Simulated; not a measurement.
The compound is Li2CrCl4 (C2/m).

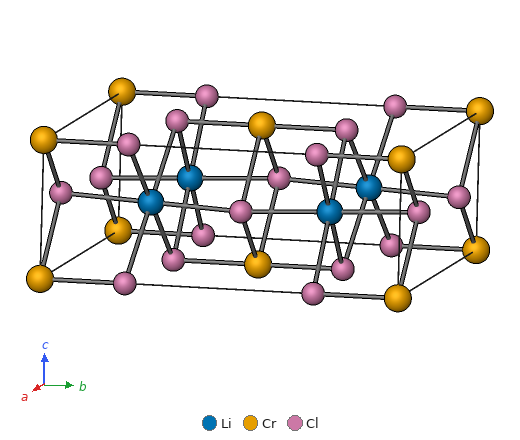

The structure (lithium blue, chromium orange, chlorine pink). Some periodic images of atoms are drawn too.

```cif
data_structure
_symmetry_space_group_name_H-M 'P 1'
_symmetry_Int_Tables_number 1
_cell_length_a 6.3081
_cell_length_b 6.3081
_cell_length_c 3.7978
_cell_angle_alpha 93.246
_cell_angle_beta 93.246
_cell_angle_gamma 107.195
_cell_volume 143.71
loop_
_atom_site_label
_atom_site_type_symbol
_atom_site_fract_x
_atom_site_fract_y
_atom_site_fract_z
_atom_site_occupancy
Li1 Li 0.00000 0.50000 0.50000 1
Li2 Li 0.50000 0.00000 0.50000 1
Cr3 Cr 0.00000 0.00000 0.00000 1
Cl4 Cl 0.24177 0.24177 0.46426 1
Cl5 Cl 0.23677 0.76323 0.00000 1
Cl6 Cl 0.75823 0.75823 0.53574 1
Cl7 Cl 0.76323 0.23677 0.00000 1
```

The cell and positions are those that the Materials Project relaxed with its own functionals (PBE, PBE+U or r2SCAN), kept fixed. The program's search for lower electronic states was switched off, so nothing shows that the state found is the lowest. PAW set soft_2, made with PBE.

A constrained-RPA run (non-magnetic LDA; Cr t2g + anion p, bands v14 to c1, 2×2×4 mesh, medium accuracy) builds 15 functions on bands 6.5 eV wide, with 28.0 electrons in the window. The bare on-site interaction is 18.2 eV and the bare J 0.65 eV.

**Question.** What U and J survive the screening?

On the Cr t2g shell, U = 2.65 eV (15 % of the bare value), U′ = 1.68 eV, J = 0.42 eV.

The parent state is non-magnetic and the interaction static (zero frequency); U depends on the window and the orbitals, so it belongs to this model alone. A window that holds the anion p bands defines a model with explicit ligands; its U belongs to that model and is not the U of DFT+U. Coarse meshes can leave U off its limit, most where the target bands are metallic.

Cost of the run (SCF and constrained RPA, LDA, Li2CrCl4, 7 atoms, k-mesh 4×4×6, cutoff 420 eV, screening k-mesh 2×2×4): 5.8 min of wall time on 4 threads of Arm Neoverse V2, shared host.

[Paths, hosts, dates, memory and timing lines, banners, echoed tables and standing remarks are left out of the program output.]

[Logs are printed without paths, hosts, clocks, repeated set-up lines and the standing remarks that a program may print on its own settings, such as how far it seeks lower states.]

[Runs of the session that timed out or met a known fault of the program may be left out.]

[Hosts, paths, dates, database ids (printed as entryN), source tags and the programs' standing remarks are cut or masked in the printed files.]
